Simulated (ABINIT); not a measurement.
Run report: Li$_{3}$ClO, G0W0 calculation (part 1 of 3)

- system: Li$_{3}$ClO (Pm-3m, 5 atoms in the cell)
- method: Kohn-Sham DFT of a periodic cell, PBEsol, PseudoDojo NC SR PBEsol v0.4.1 standard, G0W0, no spin polarisation (ABINIT 10.8.3)

The structure derives from a Materials Project entry.

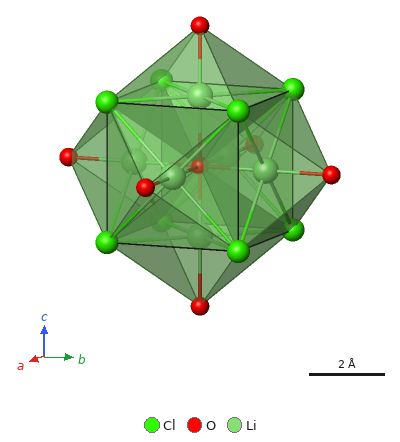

Figure 1. The structure as given in the input (polyhedral view of the cell of the calculation, seen slightly off an axis; polyhedra are completed across the faces of the cell). An atom can appear more than once, as a periodic image.

The input:
```
# Datasets
ndtset 4

# Pseudopotentials
pp_dirpath "./"
pseudos "Cl.upf, O.upf, Li.upf"

# Structure
acell 3.83767455 3.83767455 3.83767455 Angstrom
rprim
     1.0000000000     0.0000000000     0.0000000000
     0.0000000000     1.0000000000     0.0000000000
     0.0000000000     0.0000000000     1.0000000000
ntypat 3
znucl 17 8 3
natom 5
typat 1 2 3 3 3
chkprim 0
chksymtnons 0
tolsym 1.0e-6
xred
            0.0            0.0            0.0
            1/2            1/2            1/2
            1/2            1/2            0.0
            1/2            0.0            1/2
            0.0            1/2            1/2

# Plane-wave basis
ecut 42.0
ecutsm 0.5

# k points
kptopt 1
ngkpt 4 4 4
nshiftk 1
shiftk 0.0 0.0 0.0
istwfk *1

# Exchange and correlation
ixc -116133

# Bands and occupations
occopt 1

# SCF cycle
nstep 80
diemac 6.0

# Output
iomode 3
prteig 0
prtebands 0

# Dataset 1: ground state
nband1 11
tolvrs1 1.0e-12
prtden1 1
prtwf1 0

# Dataset 2: empty bands at fixed density
iscf2 -2
getden2 1
nband2 135
nbdbuf2 12
tolwfr2 1.0e-12
nstep2 120
prtden2 0

# Dataset 3: screening
optdriver3 3
getwfk3 2
nband3 123
ecuteps3 8.0
ecutwfn3 25.0
inclvkb3 2
gwcalctyp3 2
nfreqim3 8
nfreqre3 24
freqremax3 30.0 eV

# Dataset 4: self-energy
optdriver4 4
getwfk4 2
nband4 123
ecuteps4 8.0
ecutsigx4 42.0
ecutwfn4 42.0
symsigma4 1
getscr4 3
gwcalctyp4 2
gw_qprange4 0
```

Command:
```bash
mpirun --bind-to none -np 4 abinit run.abi > log 2>&1
```

Output:
```
.Version 10.8.3 of ABINIT
 DATASET    1 : space group Pm -3 m (#221); Bravais cP (primitive cubic)
================================================================================
 Values of the parameters that define the memory need for DATASET  1.
     intxc =       0    ionmov =       0      iscf =       7    lmnmax =       6
     lnmax =       6     mgfft =      45  mpssoang =       3    mqgrid =    3001
     natom =       5  nloc_mem =       1    nspden =       1   nspinor =       1
    nsppol =       1      nsym =      48    n1xccc =    2501    ntypat =       3
    occopt =       1   xclevel =       2
       mpw =        4982          nfft =       91125          nkpt =          10
================================================================================
================================================================================

 DATASET    2 : space group Pm -3 m (#221); Bravais cP (primitive cubic)
================================================================================
 Values of the parameters that define the memory need for DATASET  2.
     intxc =       0    ionmov =       0      iscf =      -2    lmnmax =       6
     lnmax =       6     mgfft =      45  mpssoang =       3    mqgrid =    3001
     natom =       5  nloc_mem =       1    nspden =       1   nspinor =       1
    nsppol =       1      nsym =      48    n1xccc =    2501    ntypat =       3
    occopt =       1   xclevel =       2
       mpw =        4982          nfft =       91125          nkpt =          10
================================================================================
================================================================================

 DATASET    3 : space group Pm -3 m (#221); Bravais cP (primitive cubic)
================================================================================
 Values of the parameters that define the memory need for DATASET  3.
     intxc =       0    ionmov =       0      iscf =       7    lmnmax =       6
     lnmax =       6     mgfft =      36  mpssoang =       3    mqgrid =    3001
     natom =       5  nloc_mem =       1    nspden =       1   nspinor =       1
    nsppol =       1      nsym =      48    n1xccc =    2501    ntypat =       3
    occopt =       1   xclevel =       2
       mpw =        2301          nfft =       46656          nkpt =          10
================================================================================
================================================================================

 DATASET    4 : space group Pm -3 m (#221); Bravais cP (primitive cubic)
================================================================================
 Values of the parameters that define the memory need for DATASET  4.
     intxc =       0    ionmov =       0      iscf =       7    lmnmax =       6
     lnmax =       6     mgfft =      45  mpssoang =       3    mqgrid =    3001
     natom =       5  nloc_mem =       1    nspden =       1   nspinor =       1
    nsppol =       1      nsym =      48    n1xccc =    2501    ntypat =       3
    occopt =       1   xclevel =       2
       mpw =        4982          nfft =       91125          nkpt =          10
================================================================================
================================================================================

--------------------------------------------------------------------------------
------------- Echo of variables that govern the present computation ------------
--------------------------------------------------------------------------------
 -outvars: echo values of preprocessed input variables --------
            acell      7.2521538599E+00  7.2521538599E+00  7.2521538599E+00 Bohr
              amu      3.54527000E+01  1.59994000E+01  6.94100000E+00
          chkprim           0
      chksymtnons           0
           diemac      6.00000000E+00
             ecut1     4.20000000E+01 Hartree
             ecut2     4.20000000E+01 Hartree
             ecut3     2.50000000E+01 Hartree
             ecut4     4.20000000E+01 Hartree
          ecuteps1     0.00000000E+00 Hartree
          ecuteps2     0.00000000E+00 Hartree
          ecuteps3     8.00000000E+00 Hartree
          ecuteps4     8.00000000E+00 Hartree
         ecutsigx1     0.00000000E+00 Hartree
         ecutsigx2     0.00000000E+00 Hartree
         ecutsigx3     0.00000000E+00 Hartree
         ecutsigx4     4.20000000E+01 Hartree
           ecutsm      5.00000000E-01 Hartree
          ecutwfn1     0.00000000E+00 Hartree
          ecutwfn2     0.00000000E+00 Hartree
          ecutwfn3     2.50000000E+01 Hartree
          ecutwfn4     4.20000000E+01 Hartree
        freqremax1     0.00000000E+00 Hartree
        freqremax2     0.00000000E+00 Hartree
        freqremax3     1.10247967E+00 Hartree
        freqremax4     0.00000000E+00 Hartree
           getden1          0
           getden2          1
           getden3          0
           getden4          0
           getscr1          0
           getscr2          0
           getscr3          0
           getscr4          3
           getwfk1          0
           getwfk2          0
           getwfk3          2
           getwfk4          2
        gwcalctyp1          0
        gwcalctyp2          0
        gwcalctyp3          2
        gwcalctyp4          2
             iscf1          7
             iscf2         -2
             iscf3          7
             iscf4          7
              ixc     -116133
           jdtset        1    2    3    4
         kptrlatt        4    0    0      0    4    0      0    0    4
          kptrlen      2.90086154E+01
            natom           5
            nband1         11
            nband2        135
            nband3        123
            nband4        123
           nbdbuf1          0
           nbdbuf2         12
           nbdbuf3          0
           nbdbuf4          0
           ndtset           4
          nfreqim1         -1
          nfreqim2         -1
          nfreqim3          8
          nfreqim4         -1
          nfreqre1         -1
          nfreqre2         -1
          nfreqre3         24
          nfreqre4         -1
            ngfft1         45      45      45
            ngfft2         45      45      45
            ngfft3         36      36      36
            ngfft4         45      45      45
             nkpt          10
           npweps1          0
           npweps2          0
           npweps3        437
           npweps4        437
          npwsigx1          0
          npwsigx2          0
          npwsigx3          0
          npwsigx4       4945
            nstep1         80
            nstep2        120
            nstep3         80
            nstep4         80
             nsym          48
           ntypat           3
        optdriver1          0
        optdriver2          0
        optdriver3          3
        optdriver4          4
           prtden1          1
           prtden2          0
           prtden3          1
           prtden4          1
        prtebands           0
           prteig           0
            prtwf1          0
            prtwf2          1
            prtwf3          1
            prtwf4          1
          spgroup         221
           tolsym      1.00000000E-06
           tolvrs1     1.00000000E-12
           tolvrs2     0.00000000E+00
           tolvrs3     0.00000000E+00
           tolvrs4     0.00000000E+00
           tolwfr1     0.00000000E+00
           tolwfr2     1.00000000E-12
           tolwfr3     0.00000000E+00
           tolwfr4     0.00000000E+00
            typat      1  2  3  3  3
           xangst      0.0000000000E+00  0.0000000000E+00  0.0000000000E+00
                       1.9188372750E+00  1.9188372750E+00  1.9188372750E+00
                       1.9188372750E+00  1.9188372750E+00  0.0000000000E+00
                       1.9188372750E+00  0.0000000000E+00  1.9188372750E+00
                       0.0000000000E+00  1.9188372750E+00  1.9188372750E+00
            xcart      0.0000000000E+00  0.0000000000E+00  0.0000000000E+00
                       3.6260769299E+00  3.6260769299E+00  3.6260769299E+00
                       3.6260769299E+00  3.6260769299E+00  0.0000000000E+00
                       3.6260769299E+00  0.0000000000E+00  3.6260769299E+00
                       0.0000000000E+00  3.6260769299E+00  3.6260769299E+00
             xred      0.0000000000E+00  0.0000000000E+00  0.0000000000E+00
                       5.0000000000E-01  5.0000000000E-01  5.0000000000E-01
                       5.0000000000E-01  5.0000000000E-01  0.0000000000E+00
                       5.0000000000E-01  0.0000000000E+00  5.0000000000E-01
                       0.0000000000E+00  5.0000000000E-01  5.0000000000E-01
            znucl       17.00000    8.00000    3.00000

================================================================================

 chkinp: Checking input parameters for consistency, jdtset=   1.

 chkinp: Checking input parameters for consistency, jdtset=   2.

 chkinp: Checking input parameters for consistency, jdtset=   3.

 chkinp: Checking input parameters for consistency, jdtset=   4.

================================================================================
== DATASET  1 ==================================================================

--- !DatasetInfo
iteration_state: {dtset: 1, }
dimensions: {natom: 5, nkpt: 10, mband: 11, nsppol: 1, nspinor: 1, nspden: 1, mpw: 4982, }
cutoff_energies: {ecut:  42.0, pawecutdg:  -1.0, }
electrons: {nelect:   2.20000000E+01, charge:   0.00000000E+00, occopt:   1.00000000E+00, tsmear:   1.00000000E-02, }
meta: {optdriver: 0, ionmov: 0, optcell: 0, iscf: 7, paral_kgb: 0, }
...

 Real(R)+Recip(G) space primitive vectors, cartesian coordinates (Bohr,Bohr^-1):
 R(1)=  7.2521539  0.0000000  0.0000000  G(1)=  0.1378901  0.0000000  0.0000000
 R(2)=  0.0000000  7.2521539  0.0000000  G(2)=  0.0000000  0.1378901  0.0000000
 R(3)=  0.0000000  0.0000000  7.2521539  G(3)=  0.0000000  0.0000000  0.1378901
 Unit cell volume ucvol=  3.8141786E+02 bohr^3
 Angles (23,13,12)=  9.00000000E+01  9.00000000E+01  9.00000000E+01 degrees

 getcut: wavevector=  0.0000  0.0000  0.0000  ngfft=  45  45  45
         ecut(hartree)=     42.000   => boxcut(ratio)=   2.07968

--- Pseudopotential description ------------------------------------------------
- pspini: atom type   1  psp file is ./Cl.upf
  17.00000   7.00000  180301                  znucl, zion, pspdat
12 -116133 2 -1 1028                          pspcod,pspxc,lmax,lloc,mmax
     nproj     2     2     2

- pspini: atom type   2  psp file is ./O.upf
   8.00000   6.00000  180301                  znucl, zion, pspdat
12 -116133 2 -1 936                           pspcod,pspxc,lmax,lloc,mmax
     nproj     2     2     1

- pspini: atom type   3  psp file is ./Li.upf
   3.00000   3.00000  180301                  znucl, zion, pspdat
12 -116133 1 -1 1944                          pspcod,pspxc,lmax,lloc,mmax
     nproj     2     2     0

   5.06232225E+02                                ecore*ucvol(ha*bohr**3)
--------------------------------------------------------------------------------

================================================================================

--- !BeginCycle
iteration_state: {dtset: 1, }
solver: {iscf: 7, nstep: 80, nline: 4, wfoptalg: 0, }
tolerances: {tolvrs: 1.00E-12, }
...

     iter   Etot(hartree)      deltaE(h)  residm     vres2
 ETOT  1  -54.259267218015    -5.426E+01 1.523E-01 1.678E+03
 ETOT  2  -54.120157375323     1.391E-01 3.400E-04 2.051E+03
 ETOT  3  -54.531098095259    -4.109E-01 3.875E-03 1.956E+02
 ETOT  4  -54.563287780891    -3.219E-02 5.692E-04 4.108E+00
 ETOT  5  -54.563440528583    -1.527E-04 4.304E-05 1.204E+00
 ETOT  6  -54.563657558607    -2.170E-04 6.530E-06 3.905E-02
 ETOT  7  -54.563660847868    -3.289E-06 1.867E-07 8.074E-04
 ETOT  8  -54.563660935660    -8.779E-08 8.128E-09 9.564E-05
 ETOT  9  -54.563660945707    -1.005E-08 6.076E-10 2.483E-07
 ETOT 10  -54.563660945770    -6.271E-11 1.138E-12 4.449E-09
 ETOT 11  -54.563660945769     1.329E-12 2.483E-14 1.361E-10
 ETOT 12  -54.563660945770    -1.094E-12 7.005E-16 6.640E-12
 ETOT 13  -54.563660945768     1.265E-12 3.792E-17 7.858E-13

 At SCF step   13       vres2   =  7.86E-13 < tolvrs=  1.00E-12 =>converged.

 Cartesian components of stress tensor (hartree/bohr^3)
  sigma(1 1)= -3.16206567E-07  sigma(3 2)=  0.00000000E+00
  sigma(2 2)= -3.16206567E-07  sigma(3 1)=  0.00000000E+00
  sigma(3 3)= -3.16206567E-07  sigma(2 1)=  0.00000000E+00
```

Run time: the ABINIT run behind this (5 atoms in its input) needed 15 min on 4 MPI ranks of Arm Neoverse V2. The host was shared with other jobs, which can slow a run.
